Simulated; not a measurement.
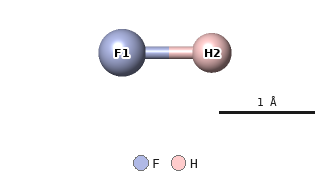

Figure 1. The structure as given in the input (ball-and-stick view, seen at an oblique angle; atoms are numbered from 1 in the order of the input).

**Run report: HF, geometry relaxation**

System: HF.
Method: RKS PBE0-D4/def2-TZVP.

Figures and captions count atoms from 1; the log counts them from 0 in places.

### The input
```yaml
crystal:
  periodic: [false, false, false]
  atoms:
    - {symbol: F, position_ang: [0.023001, 0.009762, -2.636917]}
    - {symbol: H, position_ang: [-0.379497, -0.101835, -1.793066]}
basis:
  gaussian: {orbitals: def2-TZVP}
hamiltonian: {xc: pbe0, dispersion: d4}
relax: {f_tol: 0.005, max_steps: 200}
```

Launched with:
```bash
dft run in.yaml --threads 4 --pin off --events-out ev --progress --plain --max-ram 9574MiB
```

### Output
```
Functional definition: PBE0
  name "PBE0"
  cite "Adamo & Barone, J. Chem. Phys. 110, 6158 (1999) doi:10.1063/1.478522"
  cite "Perdew, Burke & Ernzerhof, Phys. Rev. Lett. 77, 3865 (1996) doi:10.1103/PhysRevLett.77.3865"
  parent pbe
  parameter a = 0.25
  parameter kappa = 0.804
  parameter beta = 0.06672455060314922
  exchange = (1 - a)*pbe_x(kappa = kappa, mu = beta*pi^2/3) + a*exact_x
  correlation = pbe_c(beta = beta)
200 factors; their error is unknown
mean field evaluation 1: about -2730.4056 eV, gradient 3.1e1 eV
mean field evaluation 2: about -2729.0647 eV, gradient 4.6e1 eV
mean field evaluation 4: about -2731.7757 eV, gradient 1.3e-1 eV
mean field evaluation 8: about -2731.7884 eV, gradient 1.1e-2 eV
mean field -2731.78835306 eV, -100.3913703024 hartree, gradient 6.8e-6 eV, S^2 0.000000; 0 other end points of the search recorded, 0 dependent functions left out
the calculation of the forces begins
reference -2731.78836181 eV, -100.3913706239 hartree; 5, 5 occupied and 32, 32 virtual orbitals, 200 factors
relax step   1: F+E_penalty+E_count = -2731.78987340 eV  Δ(F+E_penalty+E_count) = +0.000e0 eV  max|allowed force component| = 1.083e0 eV/Å  Δτ_max = 0.0000 Å  (21 SCF iters, accepted)
these checks for a lower state are left out or cut short: starts, cluster_reference, orbital_swaps, neighbouring_geometries, increment
200 factors; their error is unknown
mean field evaluation 16: about -2731.7884 eV, gradient 3.1e-3 eV
mean field -2731.80106070 eV, -100.3918372993 hartree, gradient 2.4e-5 eV, S^2 0.000000; 0 other end points of the search recorded, 0 dependent functions left out
the calculation of the forces begins
reference -2731.80106920 eV, -100.3918376119 hartree; 5, 5 occupied and 32, 32 virtual orbitals, 200 factors
relax step   2: F+E_penalty+E_count = -2731.80257550 eV  Δ(F+E_penalty+E_count) = -1.270e-2 eV  max|allowed force component| = 2.466e-1 eV/Å  Δτ_max = 0.0085 Å  (25 SCF iters, accepted)
these checks for a lower state are left out or cut short: starts, cluster_reference, orbital_swaps, neighbouring_geometries, increment
200 factors; their error is unknown
mean field -2731.80169795 eV, -100.3918607180 hartree, gradient 2.5e-5 eV, S^2 0.000000; 0 other end points of the search recorded, 0 dependent functions left out
the calculation of the forces begins
reference -2731.80170638 eV, -100.3918610279 hartree; 5, 5 occupied and 32, 32 virtual orbitals, 200 factors
relax step   3: F+E_penalty+E_count = -2731.80321116 eV  Δ(F+E_penalty+E_count) = -6.357e-4 eV  max|allowed force component| = 1.433e-2 eV/Å  Δτ_max = 0.0024 Å  (25 SCF iters, accepted)
these checks for a lower state are left out or cut short: starts, cluster_reference, orbital_swaps, neighbouring_geometries, increment
200 factors; their error is unknown
mean field evaluation 32: about -2731.7890 eV, gradient 2.0e-5 eV
mean field -2731.80169946 eV, -100.3918607734 hartree, gradient 2.5e-5 eV, S^2 0.000000; 0 other end points of the search recorded, 0 dependent functions left out
the calculation of the forces begins
reference -2731.80170790 eV, -100.3918610836 hartree; 5, 5 occupied and 32, 32 virtual orbitals, 200 factors
relax step   4: F+E_penalty+E_count = -2731.80321279 eV  Δ(F+E_penalty+E_count) = -1.637e-6 eV  max|allowed force component| = 6.747e-3 eV/Å  Δτ_max = 0.0002 Å  (25 SCF iters, accepted)
these checks for a lower state are left out or cut short: starts, cluster_reference, orbital_swaps, neighbouring_geometries, increment
200 factors; their error is unknown
mean field -2731.80169997 eV, -100.3918607921 hartree, gradient 2.5e-5 eV, S^2 0.000000; 0 other end points of the search recorded, 0 dependent functions left out
the calculation of the forces begins
reference -2731.80170840 eV, -100.3918611022 hartree; 5, 5 occupied and 32, 32 virtual orbitals, 200 factors
relax step   5: F+E_penalty+E_count = -2731.80321326 eV  Δ(F+E_penalty+E_count) = -4.670e-7 eV  max|allowed force component| = 3.108e-6 eV/Å  Δτ_max = 0.0001 Å  (25 SCF iters, accepted)
200 factors; their error is unknown
mean field evaluation 64: about -2731.8017 eV, gradient 1.7e-4 eV
```

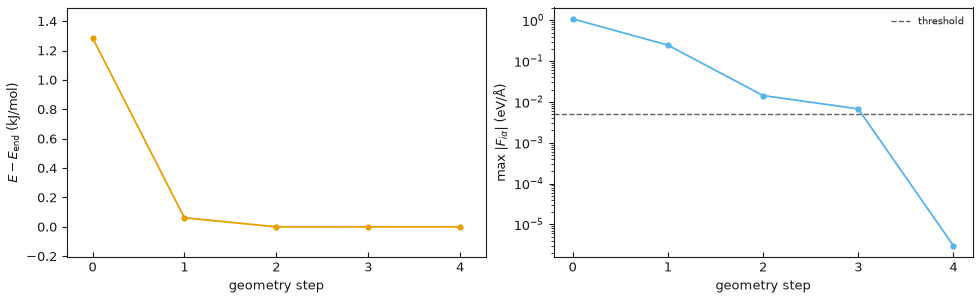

Figure 2. Progress of the relaxation, step by step (the first geometry is step 0 here and step 1 in the log). Over 4 geometry steps the energy falls by 1.29 kJ/mol. Largest force component: 1.1 eV/Å at the start, under 0.0001 eV/Å at the end. The largest moves after the best rigid fit, 0.011 Å, are those of F1 and H2. By element the largest moves are H 0.011 Å, F 0.011 Å. Among the contacts that change: F1–H2 0.942 → 0.920 Å. (Atoms are counted from 1 in the order of the input.)

```
mean field -2731.80169997 eV, -100.3918607921 hartree, gradient 2.5e-5 eV, S^2 0.000000; 1 other end points of the search recorded, 0 dependent functions left out
the calculation of the forces begins
reference -2731.80170840 eV, -100.3918611022 hartree; 5, 5 occupied and 32, 32 virtual orbitals, 200 factors
Total energy: -2731.80322170 eV, -100.3919167147 hartree
Atom 0 at     0.018403     0.008487    -2.627278 Å, force    -0.000001    -0.000000     0.000003 eV/Å
Atom 1 at    -0.374899    -0.100560    -1.802705 Å, force     0.000001     0.000000    -0.000003 eV/Å
Dipole moment:    -0.171344    -0.047507     0.359228 e Å
```

### Trajectory as extended XYZ (Å, eV, eV/Å), 5 frames, from step=1 to step=5
```
2
Properties=species:S:1:pos:R:3:forces:R:3 step=1 energy=-2731.78987
F     0.0230    0.0098   -2.6369   -0.5167  -0.1433   1.0832
H    -0.3795   -0.1018   -1.7931    0.5167   0.1433  -1.0832
2
Properties=species:S:1:pos:R:3:forces:R:3 step=2 energy=-2731.80258
F     0.0194    0.0088   -2.6293   -0.1176  -0.0326   0.2466
H    -0.3759   -0.1008   -1.8006    0.1176   0.0326  -0.2466
2
Properties=species:S:1:pos:R:3:forces:R:3 step=3 energy=-2731.80321
F     0.0183    0.0085   -2.6272    0.0068   0.0019  -0.0143
H    -0.3748   -0.1005   -1.8028   -0.0068  -0.0019   0.0143
2
Properties=species:S:1:pos:R:3:forces:R:3 step=4 energy=-2731.80321
F     0.0184    0.0085   -2.6273   -0.0032  -0.0009   0.0067
H    -0.3749   -0.1006   -1.8027    0.0032   0.0009  -0.0067
2
Properties=species:S:1:pos:R:3:forces:R:3 step=5 energy=-2731.80321
F     0.0184    0.0085   -2.6273    0.0000   0.0000   0.0000
H    -0.3749   -0.1006   -1.8027    0.0000   0.0000   0.0000
```

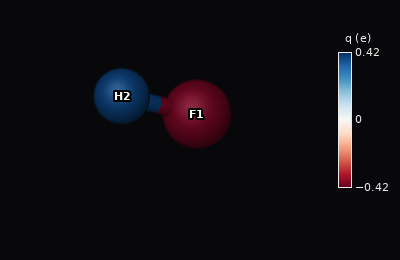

Figure 3. Mulliken charges, as the colour of each atom (ball-and-stick view, seen at an oblique angle; atoms are numbered from 1 in the order of the input; Mulliken charges depend strongly on the basis). By element: F −0.40 and H +0.40 e.

### Key numbers

| quantity | value |
| --- | --- |
| outcome | converged |
| total energy | −2731.8032 eV |
| mean-field energy | −2731.8017 eV |
| dispersion energy | −0.0015 eV |
| SCF solution under orbital rotations | stable |
| largest force (length of the vector) at the end | under 0.001 eV/Å |
| dipole moment | 1.93 D |
| hardware | 4 threads of Intel Xeon, 31 GiB of memory available, shared host |
| wall time | 0.55 s (CPU time 1.4 s) |
| peak memory | 0.45 GiB |
